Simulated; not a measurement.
**GaBO3 (R-3c): B_Ga, q = −1**

Wanted: the geometry of B_Ga at charge −1 in GaBO3 (R-3c), and the states that it brings. We take a cell of 80 host atoms with 1 Ga taken out and 1 B put in.

Method: plane-wave PAW DFT, PBEsol; relaxation and single points of a defect supercell at fixed charge in a uniform background.

## (1) Set-up

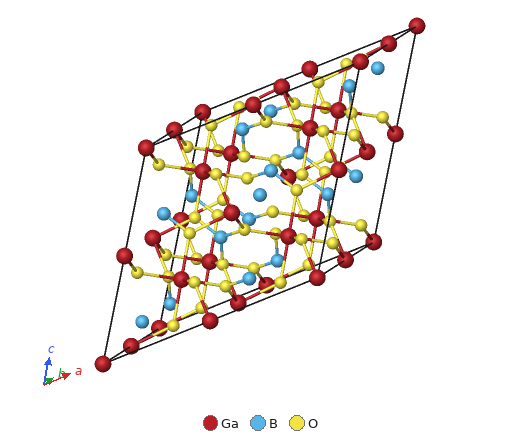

Start, viewed slightly off an axis; gallium red, boron blue, oxygen yellow. Bonds to atoms that aren't drawn are left out. Some periodic images of atoms are drawn too.

The cell holds 80 atoms: 15 Ga, 17 B and 48 O. Its edges and angles: a = 10.832 Å, b = 10.832 Å, c = 10.832 Å, α = 50.1°, β = 50.1°, γ = 50.1°. It derives from GaBO3 (space group R-3c). Nearest the centre at fractional (0.500, 0.500, 0.500): B72 at 0.00 Å, O46 at 1.99 Å, O38 at 1.99 Å, O59 at 1.99 Å, O70 at 1.99 Å, O15 at 1.99 Å, O27 at 1.99 Å, B63 at 2.90 Å. The cell carries charge −1.

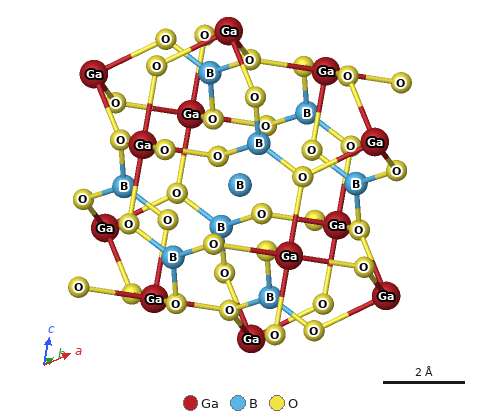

The atoms within 5 Å of the centre.

As a file:

```xyz
80
Lattice="4.5849 2.6471 9.4498 -4.5849 2.6471 9.4498 0.0000 -5.2942 9.4498" Properties=species:S:1:pos:R:3 pbc="T T T"
Ga    0.0000    0.0000    7.0874
Ga    0.0000    0.0000    0.0000
B     0.0000    0.0000    3.5437
B     0.0000    0.0000   10.6311
O     0.9120    1.3235    8.2686
O    -1.6022    0.1281    8.2686
O     0.6902   -1.4516    8.2686
O     1.6022   -0.1281    5.9062
O    -0.6902    1.4516    5.9062
O    -0.9120   -1.3235    5.9062
Ga    0.0000   -2.6471   11.8123
Ga    0.0000   -2.6471    4.7249
B     0.0000   -2.6471    8.2686
B     0.0000   -2.6471   15.3560
O     0.9120   -1.3235   12.9935
O    -1.6022   -2.5190   12.9935
O     0.6902   -4.0987   12.9935
O     1.6022   -2.7752   10.6311
O    -0.6902   -1.1955   10.6311
O    -0.9120   -3.9706   10.6311
Ga   -2.2925    1.3235   11.8123
Ga   -2.2925    1.3235    4.7249
B    -2.2925    1.3235    8.2686
B    -2.2925    1.3235   15.3560
O    -1.3804    2.6471   12.9935
O    -3.8947    1.4516   12.9935
O    -1.6022   -0.1281   12.9935
O    -0.6902    1.1955   10.6311
O    -2.9827    2.7752   10.6311
O    -3.2045    0.0000   10.6311
Ga   -2.2925   -1.3235   16.5372
Ga   -2.2925   -1.3235    9.4498
B    -2.2925   -1.3235   12.9935
B    -2.2925   -1.3235   20.0809
O    -1.3804    0.0000   17.7185
O    -3.8947   -1.1955   17.7185
O    -1.6022   -2.7752   17.7185
O    -0.6902   -1.4516   15.3560
O    -2.9827    0.1281   15.3560
O    -3.2045   -2.6471   15.3560
Ga    2.2925    1.3235   11.8123
Ga    2.2925    1.3235    4.7249
B     2.2925    1.3235    8.2686
B     2.2925    1.3235   15.3560
O     3.2045    2.6471   12.9935
O     0.6902    1.4516   12.9935
O     2.9827   -0.1281   12.9935
O     3.8947    1.1955   10.6311
O     1.6022    2.7752   10.6311
O     1.3804    0.0000   10.6311
Ga    2.2925   -1.3235   16.5372
Ga    2.2925   -1.3235    9.4498
B     2.2925   -1.3235   12.9935
B     2.2925   -1.3235   20.0809
O     3.2045    0.0000   17.7185
O     0.6902   -1.1955   17.7185
O     2.9827   -2.7752   17.7185
O     3.8947   -1.4516   15.3560
O     1.6022    0.1281   15.3560
O     1.3804   -2.6471   15.3560
Ga    0.0000    2.6471   16.5372
Ga    0.0000    2.6471    9.4498
B     0.0000    2.6471   12.9935
B     0.0000    2.6471   20.0809
O     0.9120    3.9706   17.7185
O    -1.6022    2.7752   17.7185
O     0.6902    1.1955   17.7185
O     1.6022    2.5190   15.3560
O    -0.6902    4.0987   15.3560
O    -0.9120    1.3235   15.3560
Ga    0.0000    0.0000   21.2622
B     0.0000    0.0000   14.1748
B     0.0000    0.0000   17.7185
B     0.0000    0.0000   24.8058
O     0.9120    1.3235   22.4434
O    -1.6022    0.1281   22.4434
O     0.6902   -1.4516   22.4434
O     1.6022   -0.1281   20.0809
O    -0.6902    1.4516   20.0809
O    -0.9120   -1.3235   20.0809
```

Screening for the image-charge correction: ε∞ = (3.90, 3.90, 3.48), ε0 = (10.39, 10.39, 11.08), from a response run on this crystal (DFPT, PBEsol) at that run's own cell.

The cell's shortest repeat is 9.2 Å.

Spin is on, and the cell's moment is fixed at 1 μB.

## (2) Relaxation, PBEsol

Random displacements of about 0.05 Å break the site symmetry at the start, so that the relaxation can reach a distorted minimum if there is one. Forces are taken at one point at (¼, ¼, ¼). The cell holds 1 electron more than the neutral one, with a uniform background that keeps it neutral on the whole. The electron count is odd, so at least one spin is unpaired; this run locks the moment at 1 μB.

Input file qm1_M1.relax/input.yaml:

```yaml
crystal:
  lattice:
    - [2.29245231, 1.32354796, 4.72492267]
    - [-2.29245231, 1.32354796, 4.72492267]
    - [0.0, -2.64709591, 4.72492267]
  atoms:
    - { symbol: Ga, position: [0.5, 0.5, 0.5] }
    - { symbol: Ga, position: [0.0, 0.0, 0.0] }
    - { symbol: B, position: [0.25, 0.25, 0.25] }
    - { symbol: B, position: [0.75, 0.75, 0.75] }
    - { symbol: O, position: [0.94892307, 0.55107693, 0.25] }
    - { symbol: O, position: [0.25, 0.94892307, 0.55107693] }
    - { symbol: O, position: [0.55107693, 0.25, 0.94892307] }
    - { symbol: O, position: [0.75, 0.05107693, 0.44892307] }
    - { symbol: O, position: [0.44892307, 0.75, 0.05107693] }
    - { symbol: O, position: [0.05107693, 0.44892307, 0.75] }
  supercell: [2, 2, 2]
  defects: [{ substitution: { at: 71, symbol: B } }]
total_charge: -1
basis:
  ecutwfc: 420
  xc_grid: 2
hamiltonian:
  xc: pbesol
kpoints:
  mp_grid: { grid: [1, 1, 1], shift: [0.25, 0.25, 0.25] }
magnetization:
  spin_polarized: true
  initial_magnetization: 1
  spin_locking: { lock_magnetization: hard }
scf:
  occupations: { method: fixed }
  max_iter: 80
output:
  forces: true
  charged_corrections: { epsilon: [3.9, 3.9, 3.48], static_epsilon: [10.39, 10.39, 11.08] }
relax:
  f_tol: 0.02
  max_steps: 80
  random_displacement: { amplitude: 0.05, seed: 8425 }
checkpoint:
  write: "../qm1_M1.relax.run"
  compress: false
  write_wavefunctions: true
  write_every: 100000
```

Started as:

```console
$ dft run input.yaml --threads 4 --pin off --max-ram 7536MiB --backend cpu --events-out ev --progress --plain --runs-dir out
```

Numbers of over 12 decimals in the logs are rounded to 6 here.

What it wrote:

```text
[... repeated set-up lines and file paths are left out, and long positions are rounded to six places ...]
Engine: dft, aarch64-unknown-linux-gnu
Pseudopotentials: kind: paw
Pseudopotential: Ga, paw, valence charge 13, recommended cutoff 420 eV (normal), Ga.paw
Pseudopotential: B, paw, valence charge 3, recommended cutoff 420 eV (normal), B.paw
Pseudopotential: O, paw, valence charge 6, recommended cutoff 420 eV (normal), O.paw
Functional definition: PBEsol
  exchange = pbesol_x
  correlation = pbesol_c
Crystal: 80 atoms, lattice volume = 688.139 Å³
Basis set: ecut = 420 eV, 13447 PW (Γ), exchange–correlation on 150×150×150 points (8 copies of the dense FFT grid, shifted against one another)
Bands: 348, of which v1, the nominal top of the filled ones, is band 268 counted from 1 (267 counted from 0)
Symmetry: 1 space group operations
k-points: 1
Non-local potential: Ga, projectors of the file, l = 0: 2, l = 1: 2, l = 2: 3, l = 3: 1
Non-local potential: B, projectors of the file, l = 0: 2, l = 1: 2, l = 2: 1
Non-local potential: O, projectors of the file, l = 0: 2, l = 1: 2, l = 2: 1
PAW form: soft (Blöchl's): semilocal exchange-correlation on the pseudo side does not see the compensation charge
PAW frozen core: Ga, regenerated for the run's functional, and the local potential with it (the file was generated under x = pbe(κ = 0.804, μ = 0.219515), c = pbe(β = 0.066725))
PAW frozen core: B, regenerated for the run's functional, and the local potential with it (the file was generated under x = pbe(κ = 0.804, μ = 0.219515), c = pbe(β = 0.066725))
PAW frozen core: O, regenerated for the run's functional, and the local potential with it (the file was generated under x = pbe(κ = 0.804, μ = 0.219515), c = pbe(β = 0.066725))
PAW one-centre angular grid: Ga, 590 points (default); XC on 64 Gauss nodes
PAW one-centre angular grid: B, 110 points (default); XC on 64 Gauss nodes
PAW one-centre angular grid: O, 110 points (default); XC on 64 Gauss nodes
Initial density: superposition of atomic densities (chi_scale 0.1, normalization cell, long waves kept (reshape's long-wave potential 0.37 eV rms))
Starting moments: Σ|m| = 1 μB on 80 of 80 sites
Initial wavefunctions: pseudopotential atomic-orbital guess
Functional: x = pbesol(κ = 0.804, μ = 0.123457), c = pbesol(β = 0.046)
SCF iter   1: F=—  HF=-85720.716948 eV  |F-HF|=—  |Δ(HF+E_count)|=         —  Δρ=6.23e-2 (↑5.99e-2 ↓6.23e-2)  dr2=6.44e1  dr2_m=1.84e-2  M=1.000 μB ∫|m|=1.073 μB  β_m=0.30  ethr=3.10e-3  ⟨swp⟩=5.0  Hψ=1952  notcnv=0  defer=152
preconditioner: auto → Resta (q_TF=auto, 2.616 Å⁻¹)  ε∞=3.9  [insulator: Δε(μ)=0.634 eV  Ē_g=19.234 eV  n_scr=210 (ndim 8)  ℏωp=32.7 eV  f_vac=0.000  ε∞_Penn≈3.9]
spin=Collinear: Resta preconditioning applied to the charge; magnetization (m = ρ↑ − ρ↓) channel mixes plain (no charge-response kernel on spin).
SCF iter   2: F=—  HF=-85706.877589 eV  |F-HF|=—  |Δ(HF+E_count)|=    1.38e1  Δρ=4.00e-2 (↑3.82e-2 ↓4.00e-2)  dr2=2.47e1  dr2_m=1.03e-2  M=1.000 μB ∫|m|=1.072 μB  β_m=0.52  ethr=3.10e-3  ⟨swp⟩=2.0  Hψ=1168  notcnv=0  defer=148
SCF iter   3: F=—  HF=-85698.711121 eV  |F-HF|=—  |Δ(HF+E_count)|=    8.17e0  Δρ=1.12e-2 (↑1.12e-2 ↓9.93e-3)  dr2=2.05e0  dr2_m=5.49e-2  M=1.000 μB ∫|m|=1.068 μB  β_m=0.62  ethr=3.10e-3  ⟨swp⟩=3.0  Hψ=1005  notcnv=0  defer=155
SCF iter   4: F=—  HF=-85698.261304 eV  |F-HF|=—  |Δ(HF+E_count)|=   4.50e-1  Δρ=2.63e-3 (↑2.63e-3 ↓2.61e-3)  dr2=1.89e-1  dr2_m=1.40e-3  M=1.000 μB ∫|m|=1.094 μB  β_m=0.64  ethr=3.84e-4  ⟨swp⟩=2.5  Hψ=1160  notcnv=0  defer=157
SCF iter   5: F=—  HF=-85698.284044 eV  |F-HF|=—  |Δ(HF+E_count)|=   2.27e-2  Δρ=1.29e-3 (↑1.23e-3 ↓1.29e-3)  dr2=3.13e-2  dr2_m=5.83e-4  M=1.000 μB ∫|m|=1.099 μB  β_m=0.82  ethr=3.54e-5  ⟨swp⟩=2.5  Hψ=992  notcnv=0  defer=157
SCF iter   6: F=—  HF=-85698.301905 eV  |F-HF|=—  |Δ(HF+E_count)|=   1.79e-2  Δρ=9.70e-4 (↑9.70e-4 ↓9.18e-4)  dr2=1.82e-2  dr2_m=3.47e-5  M=1.000 μB ∫|m|=1.105 μB  β_m=0.68  ethr=5.85e-6  ⟨swp⟩=3.0  Hψ=1075  notcnv=0  defer=157
SCF iter   7: F=—  HF=-85698.297720 eV  |F-HF|=—  |Δ(HF+E_count)|=   4.19e-3  Δρ=1.22e-4 (↑1.22e-4 ↓9.94e-5)  dr2=3.81e-4  dr2_m=7.47e-6  M=1.000 μB ∫|m|=1.105 μB  β_m=0.84  ethr=3.40e-6  ⟨swp⟩=2.0  Hψ=1036  notcnv=0  defer=157
SCF iter   8: F=—  HF=-85698.299054 eV  |F-HF|=—  |Δ(HF+E_count)|=   1.33e-3  Δρ=7.38e-5 (↑7.38e-5 ↓5.79e-5)  dr2=1.05e-4  dr2_m=2.85e-6  M=1.000 μB ∫|m|=1.106 μB  β_m=0.73  ethr=7.12e-8  ⟨swp⟩=2.0  Hψ=1139  notcnv=0  defer=157
SCF iter   9: F=—  HF=-85698.299036 eV  |F-HF|=—  |Δ(HF+E_count)|=   1.78e-5  Δρ=2.15e-5 (↑2.15e-5 ↓1.80e-5)  dr2=1.09e-5  dr2_m=5.75e-7  M=1.000 μB ∫|m|=1.106 μB  β_m=0.79  ethr=1.97e-8  ⟨swp⟩=2.0  Hψ=999  notcnv=0  defer=157
SCF iter  10: F=-85698.299036 eV  HF=-85698.299037 eV  |F-HF|=1.35e-8  |Δ(HF+E_count)|=   7.84e-7  Δρ=5.38e-6 (↑5.38e-6 ↓4.43e-6)  dr2=5.21e-7  dr2_m=1.93e-8  M=1.000 μB ∫|m|=1.106 μB  ethr=1.87e-9  ⟨swp⟩=3.5  Hψ=1680  notcnv=0
SCF 1 converged in 10 iterations: F = -85698.299036 eV  dr2 = 5.21e-7
  greatest PAW one-centre occupation: 0.998 electrons in one spin orbital (limit 2), on the Ga atom at site 31 (counted from 0), in its partial waves of l = 2
relax step   1: F+E_penalty+E_count = -85698.29903650 eV  Δ(F+E_penalty+E_count) = +0.000e0 eV  max|allowed force component| = 3.091e0 eV/Å  Δτ_max = 0.0000 Å  (10 SCF iters, dr2 threshold 1.00e-5 eV, accepted)
[... the SCF cycles and remarks between the steps are left out from here to the last step ...]
relax step   2: F+E_penalty+E_count = -85699.91417027 eV  Δ(F+E_penalty+E_count) = -1.615e0 eV  max|allowed force component| = 1.576e0 eV/Å  Δτ_max = 0.1305 Å  (6 SCF iters, dr2 threshold 1.00e-4 eV, accepted)
relax step   3: F+E_penalty+E_count = -85701.03362378 eV  Δ(F+E_penalty+E_count) = -1.119e0 eV  max|allowed force component| = 8.485e-1 eV/Å  Δτ_max = 0.2000 Å  (7 SCF iters, dr2 threshold 1.00e-4 eV, accepted)
relax step   4: F+E_penalty+E_count = -85701.46171295 eV  Δ(F+E_penalty+E_count) = -4.281e-1 eV  max|allowed force component| = 1.024e0 eV/Å  Δτ_max = 0.2000 Å  (6 SCF iters, dr2 threshold 1.00e-4 eV, accepted)
relax step   5: F+E_penalty+E_count = -85701.72871836 eV  Δ(F+E_penalty+E_count) = -2.670e-1 eV  max|allowed force component| = 8.041e-1 eV/Å  Δτ_max = 0.1999 Å  (6 SCF iters, dr2 threshold 1.00e-4 eV, accepted)
relax step   6: F+E_penalty+E_count = -85702.02123624 eV  Δ(F+E_penalty+E_count) = -2.925e-1 eV  max|allowed force component| = 1.628e0 eV/Å  Δτ_max = 0.1952 Å  (6 SCF iters, dr2 threshold 1.00e-4 eV, accepted)
relax step   7: F+E_penalty+E_count = -85702.30283980 eV  Δ(F+E_penalty+E_count) = -2.816e-1 eV  max|allowed force component| = 8.194e-1 eV/Å  Δτ_max = 0.2000 Å  (6 SCF iters, dr2 threshold 1.00e-4 eV, accepted)
relax step   8: F+E_penalty+E_count = -85702.44320033 eV  Δ(F+E_penalty+E_count) = -1.404e-1 eV  max|allowed force component| = 1.007e0 eV/Å  Δτ_max = 0.1476 Å  (6 SCF iters, dr2 threshold 1.00e-4 eV, accepted)
relax step   9: F+E_penalty+E_count = -85702.53900337 eV  Δ(F+E_penalty+E_count) = -9.580e-2 eV  max|allowed force component| = 2.858e-1 eV/Å  Δτ_max = 0.0626 Å  (5 SCF iters, dr2 threshold 1.00e-4 eV, accepted)
relax step  10: F+E_penalty+E_count = -85702.54537737 eV  Δ(F+E_penalty+E_count) = -6.374e-3 eV  max|allowed force component| = 5.136e-2 eV/Å  Δτ_max = 0.0177 Å  (6 SCF iters, dr2 threshold 6.58e-6 eV, accepted)
SCF iter   1: F=—  HF=-85702.545811 eV  |F-HF|=—  |Δ(HF+E_count)|=         —  Δρ=4.40e-4 (↑4.23e-4 ↓4.40e-4)  dr2=1.78e-3  dr2_m=2.91e-6  M=1.000 μB ∫|m|=1.139 μB  β_m=0.30  ethr=4.14e-6  ⟨swp⟩=5.0  Hψ=1696  notcnv=0  defer=157
SCF iter   2: F=—  HF=-85702.545554 eV  |F-HF|=—  |Δ(HF+E_count)|=   2.57e-4  Δρ=3.10e-4 (↑2.99e-4 ↓3.10e-4)  dr2=8.97e-4  dr2_m=1.50e-6  M=1.000 μB ∫|m|=1.139 μB  β_m=0.65  ethr=3.33e-7  ⟨swp⟩=1.0  Hψ=716  notcnv=0  defer=157
SCF iter   3: F=—  HF=-85702.545359 eV  |F-HF|=—  |Δ(HF+E_count)|=   1.94e-4  Δρ=3.25e-5 (↑3.22e-5 ↓3.25e-5)  dr2=2.37e-5  dr2_m=2.77e-8  M=1.000 μB ∫|m|=1.139 μB  β_m=0.69  ethr=1.68e-7  ⟨swp⟩=2.0  Hψ=952  notcnv=0  defer=144
SCF iter   4: F=—  HF=-85702.546470 eV  |F-HF|=—  |Δ(HF+E_count)|=   1.11e-3  Δρ=1.52e-5 (↑1.51e-5 ↓1.52e-5)  dr2=5.65e-6  dr2_m=9.30e-9  M=1.000 μB ∫|m|=1.139 μB  β_m=0.77  ethr=4.43e-9  ⟨swp⟩=2.0  Hψ=1079  notcnv=0  defer=144
SCF iter   5: F=—  HF=-85702.546470 eV  |F-HF|=—  |Δ(HF+E_count)|=   6.01e-7  Δρ=5.87e-6 (↑5.83e-6 ↓5.87e-6)  dr2=8.48e-7  dr2_m=1.60e-9  M=1.000 μB ∫|m|=1.139 μB  β_m=0.81  ethr=1.06e-9  ⟨swp⟩=2.0  Hψ=995  notcnv=0  defer=144
SCF iter   6: F=—  HF=-85702.546470 eV  |F-HF|=—  |Δ(HF+E_count)|=   2.03e-8  Δρ=2.44e-6 (↑2.44e-6 ↓2.42e-6)  dr2=1.37e-7  dr2_m=9.26e-11  M=1.000 μB ∫|m|=1.139 μB  β_m=0.73  ethr=1.58e-10  ⟨swp⟩=2.0  Hψ=1087  notcnv=0  defer=144
SCF iter   7: F=-85702.546470 eV  HF=-85702.546470 eV  |F-HF|=1.60e-10  |Δ(HF+E_count)|=   2.33e-8  Δρ=4.92e-7 (↑4.92e-7 ↓4.88e-7)  dr2=6.92e-9  dr2_m=9.16e-12  M=1.000 μB ∫|m|=1.139 μB  ethr=1.87e-11  ⟨swp⟩=3.5  Hψ=1729  notcnv=0
SCF 11 converged in 7 iterations: F = -85702.546470 eV  dr2 = 6.92e-9
relax step  11: F+E_penalty+E_count = -85702.54646976 eV  Δ(F+E_penalty+E_count) = -1.092e-3 eV  max|allowed force component| = 1.353e-2 eV/Å  Δτ_max = 0.0095 Å  (7 SCF iters, accepted)
NSCF: frozen V_eff on 1 k-points
the band table was solved once a step of the walk had ended and its energy, with any forces and stress, was formed, with the checks that follow a solve (2911 applications of the Hamiltonian). They found nothing against the state; [...]
SCF converged after 7 iterations
Stability checked in part: among states of this total moment the steps that led to this state did not find it unstable. No probe was made; neither looks for a lower state of another moment (fixed_total_moment; see scf.lower_state_search)
Magnetization: 1.0000 μB (268.0000 up, 267.0000 down)
Absolute magnetization: 1.0489 μB (∫|ρ↑−ρ↓|, with the PAW one-centre terms)
Spin contamination: 0.0002 ħ² per cell (⟨S²⟩ above its minimum at these occupations)
Per-site moments (μB) at R_I (Å): [(0.017381, 0.816196), (0.012318, 0.813124), (0.00251461, 0.566959), [... 77 left out ...]
Free energy (F): -85702.546470 eV
Harris-Foulkes:  -85702.546470 eV  (|F-HF|=1.60e-10)
Internal energy: -85702.546470 eV  (E = F + TS)
E sigma→0 (E₀):  -85702.546470 eV
Fermi energy:    11.524949 (↑ 11.524949, ↓ 7.835707) eV
--- Per-component energies (eV) ---
  E_band       = -638.428902
  E_kinetic    = 11067.823852
  E_local      = -43440.285847  (includes V_loc(G=0)·N_el)
  E_nonlocal   = 9063.783516
  E_hartree    = 18445.920133
  E_xc         = -5042.785237
  E_vxc        = -5981.329118  (∫ρ·V_xc dr)
  E_paw        = -38032.492327  (= ΣΔE_a)
  E_vpaw       = -8240.381766  (= ΣTr[D̂ρ^β])
  E_aug_tail   = 0.118948  (compensation charges beyond the density's cutoff)
  E_ewald      = -37779.518082
  E_core_change = 14.888573  (= ΣΔE_core)
  E_smearing   = -0.000000  (= −TS)
  E_closure    = 0.000000  (closes the sum)
  E_deformation_potential = -16.837601  (in the stress; not in F)
  Σ components = -85702.546470   (vs F -85702.546470, Δ=0.00e0)
--- Forces (eV/Å), atoms counted from 1 ---
  atom   1  Ga    -0.00246446    -0.00186460    -0.00238293
  atom   2  Ga     0.00060699     0.00325198    -0.00654130
  [... 12 atoms left out ...]
  atom  15  O     -0.00784518     0.00447062    -0.00003199
  [... 11 atoms left out ...]
  atom  27  O      0.00993211     0.00117016     0.00508146
  [... 5 atoms left out ...]
  atom  33  B      0.00162463    -0.00500064     0.00118528
  [... 4 atoms left out ...]
  atom  38  O     -0.00221971     0.00359826    -0.00553136
  [... 5 atoms left out ...]
  atom  44  B     -0.00243037    -0.00105405     0.00373507
  [... 1 atom left out ...]
  atom  46  O     -0.00534905    -0.00294258     0.00266683
  [... 12 atoms left out ...]
  atom  59  O     -0.00214070    -0.00068326     0.00131409
  [... 3 atoms left out ...]
  atom  63  B     -0.00224622     0.00585285     0.00285716
  [... 6 atoms left out ...]
  atom  70  O      0.01098569    -0.00461237     0.00012523
  [... 1 atom left out ...]
  atom  72  B     -0.01286578    -0.00859541     0.00527633
  [... 8 atoms left out ...]
  max |Σ_I F_I| component: 5.29e-5 eV/Å
--- Charged-cell corrections in eV (Makov–Payne, q = -1.000 e, ε = [10.390, 10.390, 11.080]) ---
  F (periodic)     = -85702.546470  (uncorrected; the corrections below are reported, never added to it)
  E_corr1          = +0.220341  (monopole, q²α_M/2ε̄L, of the cell on which ε is isotropic)
  F Makov-Payne    = -85702.326129  (F + E_corr1; no measured alignment; for a localised charge, not one spread in a band: unchecked)
  no potential alignment in this run, which stands beside a crystal: run the host's input off dft write-host-input, and read the two finished runs by dft place-levels (neither reads a slab, a wire or a sheet, whose cell leaves a vacuum)
--- Band table (eV) ---
  k-point 0 ↑: bands = ["-13.2147", "-12.4623", "-12.1385", "-12.1008", [... 340 left out ...] "20.2715", "20.3190", "20.4350", "20.4535"]
  k-point 0 ↓: bands = ["-13.2046", "-12.4497", "-12.1280", "-12.0900", [... 340 left out ...] "20.3045", "20.3549", "20.4714", "20.4899"]
--- Relaxed structure (11 steps of the walk, 11 accepted, 0 SCFs on fresh bases) ---
  F+E_penalty+E_count = -85702.54646976 eV   max|allowed force component| = 1.353e-2 eV/Å
  atoms:
    - { symbol: Ga, position: [0.251234, 0.250398, 0.246090] }
    - { symbol: Ga, position: [-0.001079, 0.005429, -0.001001] }
    [... 12 atoms left out ...]
    - { symbol: O, position: [0.468901, 0.265652, 0.627298] }
    [... 11 atoms left out ...]
    - { symbol: O, position: [0.285140, 0.619246, 0.497380] }
    [... 5 atoms left out ...]
    - { symbol: B, position: [0.121577, 0.618662, 0.639642] }
    [... 4 atoms left out ...]
    - { symbol: O, position: [0.379774, 0.525446, 0.705130] }
    [... 5 atoms left out ...]
    - { symbol: B, position: [0.873229, 0.374571, 0.379778] }
    [... 1 atom left out ...]
    - { symbol: O, position: [0.623567, 0.468215, 0.268582] }
    [... 12 atoms left out ...]
    - { symbol: O, position: [0.732770, 0.376071, 0.529327] }
    [... 3 atoms left out ...]
    - { symbol: B, position: [0.626654, 0.616038, 0.126445] }
    [... 6 atoms left out ...]
    - { symbol: O, position: [0.494006, 0.708168, 0.398865] }
    [... 1 atom left out ...]
    - { symbol: B, position: [0.407946, 0.591259, 0.531237] }
    [... 8 atoms left out ...]
```

The job ended after 3.8 min (4 threads of Arm Neoverse V2, shared host; peak memory 3 GiB).

(Part 1 of 2 ends here.)

[Logs are printed without paths, hosts, clocks, repeated set-up lines and the standing remarks that a program may print on its own settings, such as how far it seeks lower states.]

[Hosts, paths, dates, database ids (printed as entryN), source tags and the programs' standing remarks are cut or masked in the printed files.]

[A defect's name tells the site on which it was built; relaxed atoms can leave that site.]

[For some hosts the program warned that the k-mesh of the response run may be too coarse for force constants and the static dielectric constant; such warnings are not shown here.]
